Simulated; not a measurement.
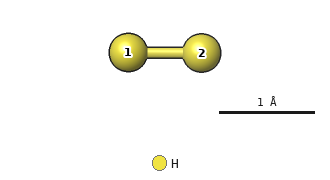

*The starting structure (ball-and-stick view, seen on its broad side; atoms are numbered from 1 in the order of the input).*

# Geometry relaxation, with input and output: H2

- system: H2
- method: RKS PBE0-D4/def2-TZVP

Figures and captions count atoms from 1; the log counts them from 0 in places.

### Input file
```yaml
crystal:
  periodic: [false, false, false]
  atoms:
    - {symbol: H, position_ang: [1.531990, -0.437335, -0.467372]}
    - {symbol: H, position_ang: [0.900214, -0.724951, -0.806492]}
basis:
  gaussian: {orbitals: def2-TZVP}
hamiltonian: {xc: pbe0, dispersion: d4}
relax: {f_tol: 0.005, max_steps: 200}
```

Hardware: 2 CPU threads, shared host.

Launched with:
```bash
dft run in.yaml --threads 2 --pin off --events-out ev --progress --plain --max-ram 4352MiB
```

### The program's output
```
Functional definition: PBE0
  name "PBE0"
  cite "Adamo & Barone, J. Chem. Phys. 110, 6158 (1999) doi:10.1063/1.478522"
  cite "Perdew, Burke & Ernzerhof, Phys. Rev. Lett. 77, 3865 (1996) doi:10.1103/PhysRevLett.77.3865"
  parent pbe
  parameter a = 0.25
  parameter kappa = 0.804
  parameter beta = 0.06672455060314922
  exchange = (1 - a)*pbe_x(kappa = kappa, mu = beta*pi^2/3) + a*exact_x
  correlation = pbe_c(beta = beta)
88 factors; their error is unknown
mean field evaluation 1: about -31.6997 eV, gradient 4.8e0 eV
mean field evaluation 2: about -31.7766 eV, gradient 6.8e-1 eV
mean field evaluation 4: about -31.7767 eV, gradient 5.4e-2 eV
mean field evaluation 8: about -31.7767 eV, gradient 1.4e-5 eV
mean field -31.77667912 eV, -1.1677714186 hartree, gradient 1.4e-5 eV, S^2 0.000000; 0 other end points of the search recorded, 0 dependent functions left out
the calculation of the forces begins
reference -31.77669516 eV, -1.1677720080 hartree; 1, 1 occupied and 11, 11 virtual orbitals, 88 factors
relax step   1: F+E_penalty+E_count = -31.77830128 eV  Δ(F+E_penalty+E_count) = +0.000e0 eV  max|allowed force component| = 7.191e-1 eV/Å  Δτ_max = 0.0000 Å  (15 SCF iters, accepted)
these checks for a lower state are left out or cut short: starts, cluster_reference, orbital_swaps, neighbouring_geometries, increment
88 factors; their error is unknown
mean field evaluation 16: about -31.7886 eV, gradient 8.3e-6 eV
mean field -31.78863839 eV, -1.1682109138 hartree, gradient 8.3e-6 eV, S^2 0.000000; 0 other end points of the search recorded, 0 dependent functions left out
the calculation of the forces begins
reference -31.78865425 eV, -1.1682114966 hartree; 1, 1 occupied and 11, 11 virtual orbitals, 88 factors
relax step   2: F+E_penalty+E_count = -31.79024464 eV  Δ(F+E_penalty+E_count) = -1.194e-2 eV  max|allowed force component| = 2.666e-2 eV/Å  Δτ_max = 0.0137 Å  (18 SCF iters, accepted)
these checks for a lower state are left out or cut short: starts, cluster_reference, orbital_swaps, neighbouring_geometries, increment
88 factors; their error is unknown
mean field -31.78865275 eV, -1.1682114416 hartree, gradient 6.4e-5 eV, S^2 0.000000; 0 other end points of the search recorded, 0 dependent functions left out
the calculation of the forces begins
reference -31.78866862 eV, -1.1682120245 hartree; 1, 1 occupied and 11, 11 virtual orbitals, 88 factors
relax step   3: F+E_penalty+E_count = -31.79025930 eV  Δ(F+E_penalty+E_count) = -1.466e-5 eV  max|allowed force component| = 2.964e-4 eV/Å  Δτ_max = 0.0005 Å  (12 SCF iters, accepted)
88 factors; their error is unknown
mean field evaluation 32: about -31.7887 eV, gradient 1.8e-5 eV
```

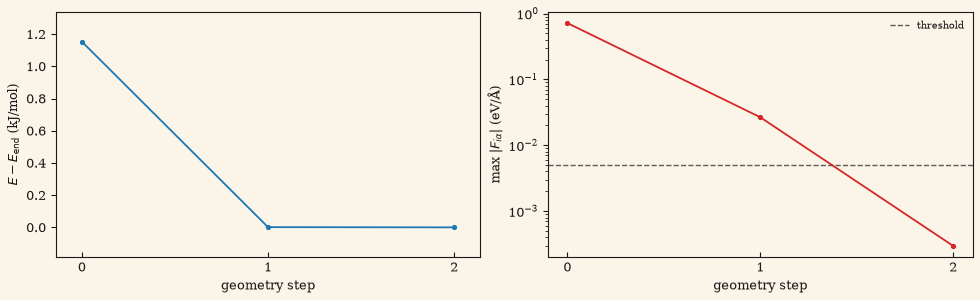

*Progress of the relaxation, step by step (the first geometry is step 0 here and step 1 in the log).*

The largest moves after the best rigid fit, 0.013 Å, are those of H1 and H2. Distances before and after: H1–H2 0.773 → 0.746 Å. Over 2 geometry steps the energy falls by 1.15 kJ/mol. The largest force component goes from 0.72 to 0.0003 eV/Å. (Atoms are counted from 1 in the order of the input.)

```
mean field -31.78865275 eV, -1.1682114416 hartree, gradient 6.4e-5 eV, S^2 0.000000; 1 other end points of the search recorded, 0 dependent functions left out
the calculation of the forces begins
reference -31.78866862 eV, -1.1682120245 hartree; 1, 1 occupied and 11, 11 virtual orbitals, 88 factors
Total energy: -31.79027516 eV, -1.1682710639 hartree
Atom 0 at     1.521178    -0.442257    -0.473176 Å, force    -0.000296    -0.000135    -0.000159 eV/Å
Atom 1 at     0.911026    -0.720029    -0.800688 Å, force     0.000296     0.000135     0.000159 eV/Å
Dipole moment:    -0.000000    -0.000000    -0.000000 e Å
```

### Trajectory as extended XYZ (Å, eV, eV/Å), 3 frames, from step=1 to step=3
```
2
Properties=species:S:1:pos:R:3:forces:R:3 step=1 energy=-31.77830
H     1.5320   -0.4373   -0.4674   -0.7191  -0.3274  -0.3860
H     0.9002   -0.7250   -0.8065    0.7191   0.3274   0.3860
2
Properties=species:S:1:pos:R:3:forces:R:3 step=2 energy=-31.79024
H     1.5208   -0.4424   -0.4734    0.0267   0.0121   0.0143
H     0.9114   -0.7199   -0.8005   -0.0267  -0.0121  -0.0143
2
Properties=species:S:1:pos:R:3:forces:R:3 step=3 energy=-31.79026
H     1.5212   -0.4423   -0.4732   -0.0003  -0.0001  -0.0002
H     0.9110   -0.7200   -0.8007    0.0003   0.0001   0.0002
```

### Summary

| quantity | value |
| --- | --- |
| outcome | converged |
| total energy | −31.7903 eV |
| mean-field energy | −31.7887 eV |
| dispersion energy | −0.0016 eV |
| SCF solution under orbital rotations | stable |
| largest force (length of the vector) at the end | under 0.001 eV/Å |
| dipole moment | 0.00 D |
| peak memory | 0.33 GiB |

Run time: the PBE0-D4/def2-TZVP relaxation behind this (2 atoms in its input) took 0.15 s (wall time) on 2 threads (processor not recorded). The program was a development build.
